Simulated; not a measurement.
# Neighbours in LiTaF₆, shell by shell

LiTaF₆, trigonal, space group R3̄ (No. 148), with a = 5.027 Å and c = 13.364 Å. Cell and atoms were relaxed with LDA.

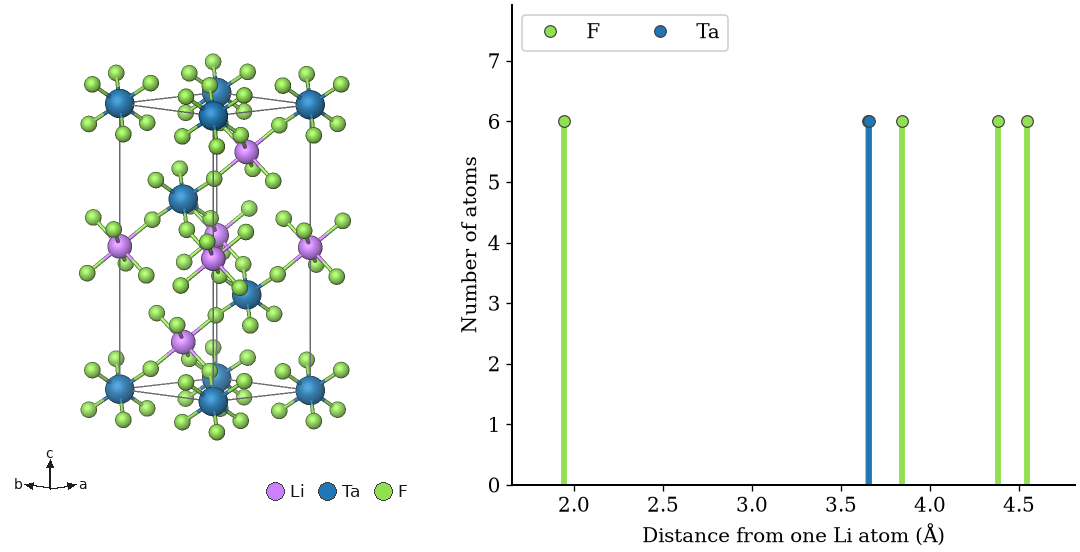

Counting outward from one Li, the atoms come in shells: 6 F at 1.95 Å, 6 F at 3.65 Å, 6 Ta at 3.66 Å and 6 F at 3.84 Å. These are the distances at which a pair distribution function of the crystal peaks.

| distance (Å) | element | atoms |
| --- | --- | --- |
| 1.946 | F | 6 |
| 3.649 | F | 6 |
| 3.658 | Ta | 6 |
| 3.841 | F | 6 |
| 4.381 | F | 6 |
| 4.542 | F | 6 |

The structure is taken as given: this run doesn't tell whether it is the form that the compound takes at room conditions.

Cost of the run (cell relaxation, LDA, LiTaF6, 8 atoms, k-mesh 7×7×7, cutoff 420 eV): 33 s of wall time on 4 threads of Arm Neoverse V2, shared host.
